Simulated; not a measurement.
# Relaxation around Si on the Zn site in ZnO

Si on the Zn site in ZnO, a crystal with space group P6₃mc: charge state +1, in a supercell of 72 atoms whose total spin moment was set to 1 μB. The atoms were relaxed with r²SCAN.

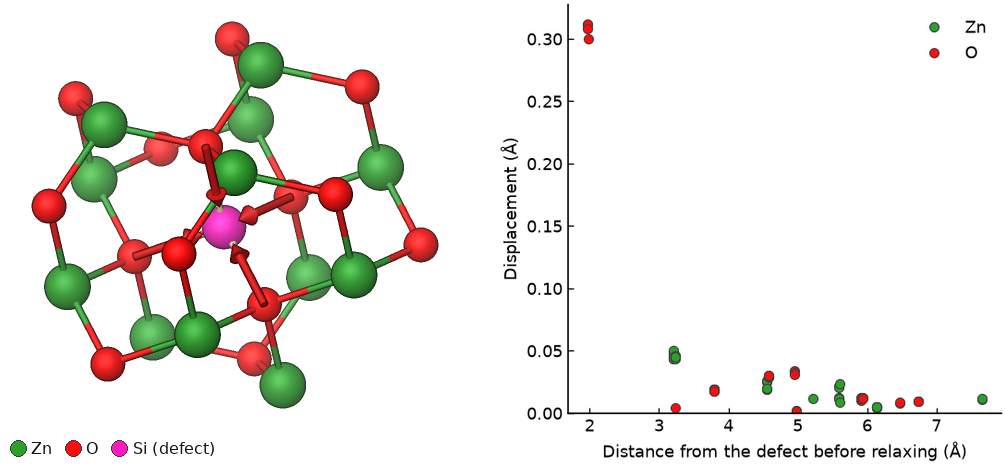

Left: the surroundings of the defect before relaxing, with arrows 5 times as long as the displacements. Right: how far each other atom moves.

The nearest neighbours of the Si atom are four O. Their distance from it shrinks from 1.97 to 1.66 Å on average. The largest displacement of another atom is 0.31 Å; beyond 4.9 Å, half the shortest distance between a defect and its periodic image, no atom moves by more than 0.04 Å.

Cost of the run (relaxation of atoms, r2SCAN, spin-polarised, Zn35SiO36, 72 atoms, charge +1, k-mesh 1×1×1, cutoff 500 eV): 10 min of wall time on 4 threads of Arm Neoverse V1, shared host.
